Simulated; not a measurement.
# NaB2N2: a trial structure relaxed

The task: take a trial cell of NaB2N2 to zero force and stress.

Method: DFT PBE, scalar-relativistic, plane waves, PAW.

## (1) The system as given

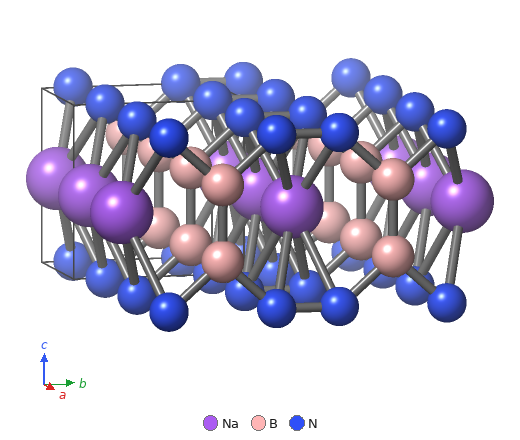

The starting structure, seen slightly off an axis (sodium purple, boron pink, nitrogen blue). 3×2×1 cells are drawn. Atoms on the faces are drawn again on the opposite ones.

Coordinates:

```cif
data_structure
_symmetry_space_group_name_H-M 'Pmm2'
_symmetry_Int_Tables_number 25
_cell_length_a 2.7049
_cell_length_b 3.6058
_cell_length_c 3.6058
_cell_angle_alpha 90.000
_cell_angle_beta 90.000
_cell_angle_gamma 90.000
_cell_volume 35.17
loop_
_atom_site_label
_atom_site_type_symbol
_atom_site_symmetry_multiplicity
_atom_site_Wyckoff_symbol
_atom_site_fract_x
_atom_site_fract_y
_atom_site_fract_z
_atom_site_occupancy
Na1 Na 1 c 0.50000 0.00000 0.52977 1
B1 B 1 b 0.00000 0.50000 0.27977 1
B2 B 1 b 0.00000 0.50000 0.72023 1
N1 N 2 g 0.00000 0.81606 0.00000 1
```

Recipe of the guess: Na between sheets of the BC type, stage 1 (Pmm2, No. 25). Its size is a rough estimate.

## (2) The guess as it stands, on a coarse mesh

File input.yaml:

```yaml
crystal:
  lattice:
    - [2.70489031, 0.0, 0.0]
    - [0.0, 3.60577052, 0.0]
    - [0.0, 0.0, 3.60577052]
  atoms:
    - { symbol: Na, position: [0.5, 0.0, 0.529774] }
    - { symbol: B, position: [0.0, 0.5, 0.279774] }
    - { symbol: B, position: [0.0, 0.5, 0.720226] }
    - { symbol: "N", position: [0.0, 0.81605798, 0.0] }
    - { symbol: "N", position: [0.0, 0.18394202, 0.0] }
basis:
  ecutwfc: 420
kpoints:
  mp_grid: { grid: [6, 6, 6] }
hamiltonian:
  xc: pbe
scf:
  occupations: { method: gaussian, width: 0.1 }
  lower_state_search: "off"
output:
  forces: true
  stress: true
  eigenvalues: true
```

On the command line:

```
> dft run input.yaml --threads 1 --pin off --max-ram 2560MiB --backend cpu --events-out ev --progress --plain --runs-dir out
```

Standard output (excerpt; [...] marks lines left out):

```text
Warning: RAYON_NUM_THREADS=1 ignored (pool sized by the plan → 1); use --threads N
[...]
Pseudopotentials: kind: paw
Pseudopotential: Na, paw, valence charge 9, recommended cutoff 420 eV (normal), Na.paw
Pseudopotential: B, paw, valence charge 3, recommended cutoff 420 eV (normal), B.paw
Pseudopotential: N, paw, valence charge 5, recommended cutoff 420 eV (normal), N.paw
Functional definition: PBE
[...]
Crystal: 5 atoms, lattice volume = 35.168 Å³
Basis set: ecut = 420 eV, 705 PW (Γ), exchange–correlation on 40×50×50 points (8 copies of the dense FFT grid, shifted against one another)
Bands: 18, of which v1, the nominal top of the filled ones, is band 13 counted from 1 (12 counted from 0)
Symmetry: 4 space group operations
[...]
Fermi energy:    13.087665 eV
[...]
--- Forces (eV/Å), atoms counted from 1 ---
  atom   1  Na     0.00000000     0.00000000    -0.92494820
  atom   2  B      0.00000000     0.00000000    -0.59559290
  atom   3  B      0.00000000     0.00000000     0.74372408
  atom   4  N      0.00000000    -4.71380129     0.38839325
  atom   5  N      0.00000000     4.71380129     0.38839325
[...]
--- Stress (GPa, compression-positive) ---
       58.441145       0.000000       0.000000
        0.000000       8.646351       0.000000
        0.000000       0.000000      32.818191
  P = ⅓ Tr σ = 33.3019 GPa (333.019 kbar)
--- Band table (eV; the first three rows and the last of 64) ---
  k-point 0: bands = ["-40.7942", "-12.7861", "-12.7251", "-12.6870", "-10.8932", "-2.1957", "-2.0821", "2.4195", "3.5188", "6.1659", "7.2971", "13.1102", "15.7217", "16.0004", "17.2309", "18.2505", "19.2094", "20.0190"]
[...]
```

Wall time 8.3 s (1 thread of AMD EPYC (Zen 3), shared host); peak memory 0.35 GiB.

The probe gives pressure 33.3 GPa, largest force 4.73 eV/Å, gap on this mesh none (metal). A guess like this is first relaxed loosely on the coarse mesh.

## (3) Spin check on a coarse mesh

input.yaml, as its differences from that of step 2:

```diff
@@ -9,4 +9,4 @@
     - { symbol: B, position: [0.0, 0.5, 0.720226] }
-    - { symbol: "N", position: [0.0, 0.81605798, 0.0] }
-    - { symbol: "N", position: [0.0, 0.18394202, 0.0] }
+    - { symbol: "N", position: [0.0, 0.81605798, 0.0], spin: 1.0 }
+    - { symbol: "N", position: [0.0, 0.18394202, 0.0], spin: 1.0 }
 basis:
@@ -24 +24,4 @@
   eigenvalues: true
+  populations: true
+magnetization:
+  spin_polarized: true
```

On the command line:

```
> dft run input.yaml --threads 1 --pin off --max-ram 2560MiB --backend cpu --events-out ev --progress --plain --runs-dir out
```

Standard output (excerpt; [...] marks lines left out):

```text
[...]
SCF converged after 16 iterations
Magnetization: 0.0000 μB (12.5000 up, 12.5000 down)
Absolute magnetization: 0.0000 μB (∫|ρ↑−ρ↓|, with the PAW one-centre terms)
Spin contamination: 0.0000 ħ² per cell (⟨S²⟩ above its minimum at these occupations)
[...]
  k-point 0 ↑: bands = ["-40.7944", "-12.7864", "-12.7254", "-12.6873", "-10.8932", "-2.1957", "-2.0821", "2.4195", "3.5189", "6.1658", "7.2971", "13.1102", "15.7217", "16.0004", "17.2310", "18.2505", "19.2094", "20.0190", "22.3772"]
[...]
--- Löwdin populations: 5 sites ---
  site symbol       q [e]    m [muB]
     0     Na      8.1239    -0.0000
     1      B      3.1208     0.0000
     2      B      3.1482     0.0000
     3      N      5.2551    -0.0000
     4      N      5.2551    -0.0000
  spilling = 0.003880 (of n_electrons = 25.000000)
```

It took 30 s on 1 thread of AMD EPYC (Zen 3), shared host; peak memory 0.39 GiB.

Site by site:

```
atom  Löwdin electrons
 Na1              8.12
  B2              3.12
  B3              3.15
  N4              5.25
  N5              5.25
```

The same cell is solved with trial moments on N. The largest site moment that stays is 0.00 μB and the cell's total 0.00 μB. The workflow keeps spin only above 0.25 μB on a site, so the next run goes without spin.

(Part 1 of 3 ends here.)
